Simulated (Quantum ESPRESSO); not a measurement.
# Monolayer T-MgI2: surface electronic structure, part 6 of 6

Aim: the bands that angle-resolved photoemission would see on monolayer T-MgI2, and the vacuum level.

Quantum ESPRESSO 7.5; DFT, PBEsol, plane waves, ultrasoft GBRV pseudopotentials, scalar-relativistic (the session's first sound run).

So far, gap on the k-mesh (eV): step 3 (relaxation) 3.64; step 7 (with spin–orbit coupling: self-consistent run) 3.28.

## (9) With spin–orbit coupling

Level of this step: DFT, PBEsol, plane waves, norm-conserving PseudoDojo pseudopotentials, with spin-orbit coupling (Quantum ESPRESSO).

The bands are solved at chosen points on the fixed potential.

Input file bands.in:

```
&control
  calculation = 'bands'
  prefix = 'pes'
  outdir = './tmp'
  pseudo_dir = './pp'
  verbosity = 'high'
/
&system
  ibrav = 0
  nat = 3
  ntyp = 2
  ecutwfc = 84.0
  ecutrho = 336.0
  occupations = 'smearing'
  nbnd = 40
  smearing = 'fd'
  degauss = 0.00147
  noncolin = .true.
  lspinorb = .true.
/
&electrons
  conv_thr = 1.8e-08
  mixing_beta = 0.3
  electron_maxstep = 120
  mixing_mode = 'local-TF'
  diago_full_acc = .true.
/
ATOMIC_SPECIES
I 126.9045 I.upf
Mg 24.3050 Mg.upf
CELL_PARAMETERS angstrom
 4.139999900 0.000000000 0.000000000
 -2.069999950 3.585343410 0.000000000
 0.000000000 0.000000000 18.439998380
ATOMIC_POSITIONS crystal
I 0.333333330 0.666666670 0.589731250
Mg 0.000000000 0.000000000 0.500000000
I 0.666666670 0.333333330 0.410268750
K_POINTS crystal
61
 0.33333333 0.33333333 0.00000000 1
 0.31666667 0.31666667 0.00000000 1
 0.30000000 0.30000000 0.00000000 1
 0.28333333 0.28333333 0.00000000 1
 0.26666667 0.26666667 0.00000000 1
 0.25000000 0.25000000 0.00000000 1
 ! [... 53 more points ...]
 0.34166667 0.31666667 0.00000000 1
 0.33333333 0.33333333 0.00000000 1
```

Launch:

```
OMP_NUM_THREADS=1 mpirun -n 4 pw.x -nk 4 -in bands.in > bands.out
```

Log:

```text
[banner, memory and clock lines left out]
Program PWSCF v.7.5 starts

          URL

     Atomic positions and unit cell read from directory:
     ./tmp/pes.save/

     Message from routine setup:
     using ibrav=0 with symmetry is DISCOURAGED, use correct ibrav instead

     G-vector sticks info

     bravais-lattice index     =            0
     lattice parameter (alat)  =       7.8235  a.u.
     unit-cell volume          =    1847.0922 (a.u.)^3
     number of atoms/cell      =            3
     number of atomic types    =            2
     number of electrons       =        24.00
     number of Kohn-Sham states=           40
     kinetic-energy cutoff     =      84.0000  Ry
     charge density cutoff     =     336.0000  Ry
     Exchange-correlation= PBESOL
                           (   1   4  10   8   0   0   0)
     Non magnetic calculation with spin-orbit

     celldm(1)=   7.823466  celldm(2)=   0.000000  celldm(3)=   0.000000
     celldm(4)=   0.000000  celldm(5)=   0.000000  celldm(6)=   0.000000

     crystal axes: (cart. coord. in units of alat)
               a(1) = (   1.000000   0.000000   0.000000 )
               a(2) = (  -0.500000   0.866025   0.000000 )
               a(3) = (   0.000000   0.000000   4.454106 )

     reciprocal axes: (cart. coord. in units 2 pi/alat)
               b(1) = (  1.000000  0.577351 -0.000000 )
               b(2) = (  0.000000  1.154701  0.000000 )
               b(3) = (  0.000000 -0.000000  0.224512 )

     PseudoPot. # 1 for I  read from file:
     ./pp/I.upf
     Pseudo is Norm-conserving + core correction, Zval =  7.0
     Generated using ONCVPSP code by D. R. Hamann
     Using radial grid of 1210 points, 10 beta functions with:
                l(1) =   0
                l(2) =   0
                l(3) =   1
                l(4) =   1
                l(5) =   1
                l(6) =   1
                l(7) =   2
                l(8) =   2
                l(9) =   2
               l(10) =   2

     PseudoPot. # 2 for Mg read from file:
     ./pp/Mg.upf
     Pseudo is Norm-conserving, Zval = 10.0
     Generated using ONCVPSP code by D. R. Hamann
     Using radial grid of 1510 points,  6 beta functions with:
                l(1) =   0
                l(2) =   0
                l(3) =   1
                l(4) =   1
                l(5) =   1
                l(6) =   1

     atomic species   valence    mass     pseudopotential
     I                 7.00   126.90450     I ( 1.00)
     Mg               10.00    24.30500     Mg( 1.00)

     12 Sym. Ops., with inversion, found

                                    s                        frac. trans.

      isym =  1     identity

 cryst.   s( 1) = (     1          0          0      )
                  (     0          1          0      )
                  (     0          0          1      )

 cart.    s( 1) = (  1.0000000 -0.0000000  0.0000000 )
                  (  0.0000000  1.0000000  0.0000000 )
                  (  0.0000000  0.0000000  1.0000000 )

      isym =  2     180 deg rotation - cart. axis [1,0,0]

 cryst.   s( 2) = (     1          0          0      )
                  (    -1         -1          0      )
                  (     0          0         -1      )

 cart.    s( 2) = (  1.0000000 -0.0000000  0.0000000 )
                  (  0.0000000 -1.0000000  0.0000000 )
                  (  0.0000000  0.0000000 -1.0000000 )

      isym =  3     120 deg rotation - cryst. axis [0,0,1]

 cryst.   s( 3) = (     0          1          0      )
                  (    -1         -1          0      )
                  (     0          0          1      )

 cart.    s( 3) = ( -0.5000000 -0.8660258  0.0000000 )
                  (  0.8660250 -0.5000000  0.0000000 )
                  (  0.0000000  0.0000000  1.0000000 )

      isym =  4     120 deg rotation - cryst. axis [0,0,-1]

 cryst.   s( 4) = (    -1         -1          0      )
                  (     1          0          0      )
                  (     0          0          1      )

 cart.    s( 4) = ( -0.5000000  0.8660258  0.0000000 )
                  ( -0.8660250 -0.5000000  0.0000000 )
                  (  0.0000000  0.0000000  1.0000000 )

      isym =  5     180 deg rotation - cryst. axis [0,1,0]

 cryst.   s( 5) = (    -1         -1          0      )
[...]
cart.    s( 5) = ( -0.5000000 -0.8660258  0.0000000 )
[...]
isym =  6     180 deg rotation - cryst. axis [1,1,0]

 cryst.   s( 6) = (     0          1          0      )
[...]
cart.    s( 6) = ( -0.5000000  0.8660258  0.0000000 )
[...]
isym =  7     inversion

 cryst.   s( 7) = (    -1          0          0      )
[...]
cart.    s( 7) = ( -1.0000000  0.0000000  0.0000000 )
[...]
isym =  8     inv. 180 deg rotation - cart. axis [1,0,0]

 cryst.   s( 8) = (    -1          0          0      )
[...]
cart.    s( 8) = ( -1.0000000  0.0000000  0.0000000 )
[...]
isym =  9     inv. 120 deg rotation - cryst. axis [0,0,1]

 cryst.   s( 9) = (     0         -1          0      )
[...]
cart.    s( 9) = (  0.5000000  0.8660258  0.0000000 )
[...]
isym = 10     inv. 120 deg rotation - cryst. axis [0,0,-1]

 cryst.   s(10) = (     1          1          0      )
[...]
cart.    s(10) = (  0.5000000 -0.8660258  0.0000000 )
[...]
isym = 11     inv. 180 deg rotation - cryst. axis [0,1,0]

 cryst.   s(11) = (     1          1          0      )
                  (     0         -1          0      )
                  (     0          0          1      )

 cart.    s(11) = (  0.5000000  0.8660258  0.0000000 )
                  (  0.8660250 -0.5000000  0.0000000 )
                  (  0.0000000  0.0000000  1.0000000 )

      isym = 12     inv. 180 deg rotation - cryst. axis [1,1,0]

 cryst.   s(12) = (     0         -1          0      )
                  (    -1          0          0      )
                  (     0          0          1      )

 cart.    s(12) = (  0.5000000 -0.8660258  0.0000000 )
                  ( -0.8660250 -0.5000000  0.0000000 )
                  (  0.0000000  0.0000000  1.0000000 )

   Cartesian axes

     site n.     atom                  positions (alat units)
         1        I      tau(   1) = (  -0.0000000   0.5773500   2.6267255  )
         2        Mg     tau(   2) = (   0.0000000   0.0000000   2.2270530  )
         3        I      tau(   3) = (   0.5000000   0.2886750   1.8273805  )

   Crystallographic axes

     site n.     atom                  positions (cryst. coord.)
         1        I      tau(   1) = (  0.3333333  0.6666667  0.5897312  )
         2        Mg     tau(   2) = (  0.0000000  0.0000000  0.5000000  )
         3        I      tau(   3) = (  0.6666667  0.3333333  0.4102687  )

     number of k points=    61  Fermi-Dirac smearing, width (Ry)=  0.0015
                       cart. coord. in units 2pi/alat
        k(    1) = (   0.3333333   0.5773505   0.0000000), wk =   0.0163934
        k(    2) = (   0.3166667   0.5484830   0.0000000), wk =   0.0163934
        k(    3) = (   0.3000000   0.5196155   0.0000000), wk =   0.0163934
        k(    4) = (   0.2833333   0.4907480   0.0000000), wk =   0.0163934
        k(    5) = (   0.2666667   0.4618804   0.0000000), wk =   0.0163934
        k(    6) = (   0.2500000   0.4330129   0.0000000), wk =   0.0163934
        k(    7) = (   0.2333333   0.4041454   0.0000000), wk =   0.0163934
        k(    8) = (   0.2166667   0.3752779   0.0000000), wk =   0.0163934
        k(    9) = (   0.2000000   0.3464103   0.0000000), wk =   0.0163934
        k(   10) = (   0.1833333   0.3175428   0.0000000), wk =   0.0163934
        k(   11) = (   0.1666667   0.2886753   0.0000000), wk =   0.0163934
        k(   12) = (   0.1500000   0.2598077   0.0000000), wk =   0.0163934
        k(   13) = (   0.1333333   0.2309402   0.0000000), wk =   0.0163934
        k(   14) = (   0.1166667   0.2020727   0.0000000), wk =   0.0163934
        k(   15) = (   0.1000000   0.1732052   0.0000000), wk =   0.0163934
        k(   16) = (   0.0833333   0.1443376   0.0000000), wk =   0.0163934
[...]
cryst. coord.
[...]
k(   54) = (   0.3916667   0.2166667   0.0000000), wk =   0.0163934
        k(   55) = (   0.3833333   0.2333333   0.0000000), wk =   0.0163934
        k(   56) = (   0.3750000   0.2500000   0.0000000), wk =   0.0163934
        k(   57) = (   0.3666667   0.2666667   0.0000000), wk =   0.0163934
        k(   58) = (   0.3583333   0.2833333   0.0000000), wk =   0.0163934
        k(   59) = (   0.3500000   0.3000000   0.0000000), wk =   0.0163934
        k(   60) = (   0.3416667   0.3166667   0.0000000), wk =   0.0163934
        k(   61) = (   0.3333333   0.3333333   0.0000000), wk =   0.0163934

     Dense  grid:   192251 G-vectors     FFT dimensions: (  45,  45, 216)

     Dynamical RAM for                 wfc:      29.31 MB

     Dynamical RAM for     wfc (w. buffer):      29.31 MB

     Dynamical RAM for           str. fact:       5.87 MB

     Dynamical RAM for           local pot:       0.00 MB

     Dynamical RAM for          nlocal pot:      30.05 MB

     Dynamical RAM for                qrad:       7.71 MB

     Dynamical RAM for          rho,v,vnew:      75.25 MB

     Dynamical RAM for           G-vectors:      12.47 MB

     Dynamical RAM for          h,s,v(r/c):       0.29 MB

     Dynamical RAM for          <psi|beta>:       0.10 MB

     Dynamical RAM for                 psi:      58.63 MB

     Dynamical RAM for                hpsi:      58.63 MB

     Dynamical RAM for      wfcinit/wfcrot:      44.01 MB

     The potential is recalculated from file :
     ./tmp/pes.save/charge-density

     Starting wfcs are   26 randomized atomic wfcs +   14 random wfcs

     Band Structure Calculation
     Davidson diagonalization with overlap

     Computing kpt #:     1  of    16 on this pool

     Computing kpt #:     2  of    16 on this pool

     Computing kpt #:     3  of    16 on this pool

     Computing kpt #:     4  of    16 on this pool

     Computing kpt #:     5  of    16 on this pool

     Computing kpt #:     6  of    16 on this pool

     Computing kpt #:     7  of    16 on this pool

     Computing kpt #:     8  of    16 on this pool

     Computing kpt #:     9  of    16 on this pool

     Computing kpt #:    10  of    16 on this pool

     Computing kpt #:    11  of    16 on this pool

     Computing kpt #:    12  of    16 on this pool

     Computing kpt #:    13  of    16 on this pool

     Computing kpt #:    14  of    16 on this pool

     Computing kpt #:    15  of    16 on this pool

     Computing kpt #:    16  of    16 on this pool

     ethr =  7.50E-11,  avg # of iterations = 50.2

     End of band structure calculation

          k = 0.3333 0.5774 0.0000 ( 23988 PWs)   bands (ev):

   -77.5929 -77.5929 -44.7236 -44.7236 -44.4359 -44.4359 -44.4353 -44.4353
   -13.9409 -13.9409 -13.9409 -13.9409  -6.1451  -6.1451  -5.6420  -5.6420
    -5.2124  -5.2124  -4.7941  -4.7941  -3.6322  -3.6322  -3.4784  -3.4784
     1.6735   1.6735   3.6256   3.6256   3.6725   3.6725   5.1243   5.1243
     5.3446   5.3446   5.4938   5.4938   5.6330   5.6330   5.8326   5.8326

          k = 0.3167 0.5485 0.0000 ( 24000 PWs)   bands (ev):

   -77.5929 -77.5929 -44.7236 -44.7236 -44.4359 -44.4359 -44.4353 -44.4353
   -13.9606 -13.9606 -13.9261 -13.9261  -6.1530  -6.1530  -5.6439  -5.6439
    -5.1982  -5.1982  -4.7675  -4.7675  -3.6498  -3.6498  -3.4608  -3.4608
     1.6740   1.6740   3.5693   3.5693   3.7273   3.7273   5.0258   5.0258
     5.2984   5.2984   5.4498   5.4498   5.6469   5.6469   5.8433   5.8433

          k = 0.3000 0.5196 0.0000 ( 24014 PWs)   bands (ev):

   -77.5929 -77.5929 -44.7236 -44.7236 -44.4359 -44.4359 -44.4352 -44.4352
   -13.9871 -13.9871 -13.9152 -13.9152  -6.1671  -6.1671  -5.6503  -5.6503
    -5.1537  -5.1537  -4.6970  -4.6970  -3.6913  -3.6913  -3.4193  -3.4193
     1.6802   1.6802   3.4793   3.4793   3.8143   3.8143   4.8643   4.8643
     5.1548   5.1548   5.4034   5.4034   5.5650   5.5650   5.8206   5.8206

          k = 0.2833 0.4907 0.0000 ( 24007 PWs)   bands (ev):

   -77.5929 -77.5929 -44.7236 -44.7236 -44.4359 -44.4359 -44.4352 -44.4352
[...]
k = 0.2667 0.4619 0.0000 ( 23991 PWs)   bands (ev):

[...]
k = 0.2500 0.4330 0.0000 ( 24007 PWs)   bands (ev):

[...]
k = 0.2333 0.4041 0.0000 ( 23983 PWs)   bands (ev):

[...]
k = 0.2167 0.3753 0.0000 ( 24009 PWs)   bands (ev):

[...]
k = 0.2000 0.3464 0.0000 ( 23993 PWs)   bands (ev):

[...]
k = 0.1833 0.3175 0.0000 ( 24009 PWs)   bands (ev):

[...]
k = 0.1667 0.2887 0.0000 ( 24031 PWs)   bands (ev):

[...]
k = 0.1500 0.2598 0.0000 ( 24039 PWs)   bands (ev):

[...]
k = 0.1333 0.2309 0.0000 ( 24043 PWs)   bands (ev):

[...]
k = 0.1167 0.2021 0.0000 ( 24025 PWs)   bands (ev):

[...]
k = 0.1000 0.1732 0.0000 ( 24029 PWs)   bands (ev):

[...]
k = 0.0833 0.1443 0.0000 ( 24047 PWs)   bands (ev):

[...]
k = 0.3917 0.4763 0.0000 ( 23988 PWs)   bands (ev):

[...]
k = 0.3833 0.4907 0.0000 ( 23986 PWs)   bands (ev):

[...]
k = 0.3750 0.5052 0.0000 ( 23992 PWs)   bands (ev):

[...]
k = 0.3667 0.5196 0.0000 ( 24006 PWs)   bands (ev):

[...]
k = 0.3583 0.5340 0.0000 ( 23996 PWs)   bands (ev):

[...]
k = 0.3500 0.5485 0.0000 ( 24008 PWs)   bands (ev):

[...]
k = 0.3417 0.5629 0.0000 ( 23988 PWs)   bands (ev):

[...]
-5.2088  -5.2088  -4.7871  -4.7871  -3.6364  -3.6364  -3.4742  -3.4742
     1.6730   1.6730   3.6122   3.6122   3.6853   3.6853   5.0802   5.0802
     5.3284   5.3284   5.5001   5.5001   5.6368   5.6368   5.8478   5.8478

          k = 0.3333 0.5774 0.0000 ( 23988 PWs)   bands (ev):

   -77.5929 -77.5929 -44.7236 -44.7236 -44.4359 -44.4359 -44.4353 -44.4353
   -13.9409 -13.9409 -13.9409 -13.9409  -6.1451  -6.1451  -5.6420  -5.6420
    -5.2124  -5.2124  -4.7941  -4.7941  -3.6322  -3.6322  -3.4784  -3.4784
     1.6735   1.6735   3.6256   3.6256   3.6725   3.6725   5.1243   5.1243
     5.3446   5.3446   5.4938   5.4938   5.6330   5.6330   5.8326   5.8326

     XML data file, pseudopotentials, collected wavefunctions

                                        0.00s GPU  (     763 calls)
```

It took 6.8 min on 4 MPI ranks of Arm Neoverse V2, shared host.

This step gave:

```yaml
gap_on_the_path: 3.285 eV
least_direct_gap_on_the_path: 3.726 eV
valence_top_on_path: 5.00e-4 eV
```

The electronic bands at the labelled points (eV, zero at the valence-band maximum; v1 is the highest filled band, c1 the lowest empty one):

```
point     v4     v3     v2     v1
    K  -1.16  -1.16  -1.00  -1.00
    Γ  -0.31  -0.31   0.00   0.00
    M  -1.31  -1.31  -0.60  -0.60
    K  -1.16  -1.16  -1.00  -1.00
```

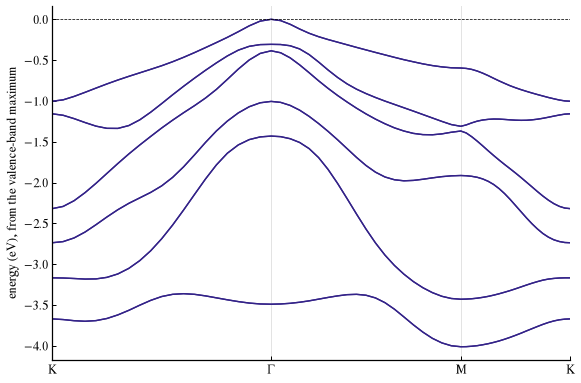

Electronic bands along the path.

## (10) Summary of results

```json
{
 "ionisation potential": "6.42 eV",
 "electron affinity (Kohn–Sham)": "2.79 eV"
}
```

The valence top of monolayer T-MgI2 lies 6.42 eV below the vacuum and the lowest empty level 2.79 eV without spin–orbit coupling (6.05 and 2.76 eV with it). The gap on the path is indirect, from Γ to M. The scalar-relativistic gap is 0.23 eV wider than in the crystal as given, the usual direction, since the bands that disperse along the stacking narrow in few sheets; relaxation of the sheet may add to it. The in-plane lattice is the parent's, not this functional's own, and band edges are sensitive to such strain. The affinity uses the Kohn–Sham gap, which is too small, so the true affinity is lower and the true ionisation potential usually higher.

[Logs are printed without paths, hosts, clocks, repeated set-up lines and the standing remarks that a program may print on its own settings, such as how far it seeks lower states.]

[Hosts, paths, dates, database ids (printed as entryN), source tags and the programs' standing remarks are cut or masked in the printed files.]

[Maps of the electrostatic potential energy from the unnamed code leave out the sawtooth potential of an applied field or a dipole correction, so their vacuum need not be flat; work functions include it.]
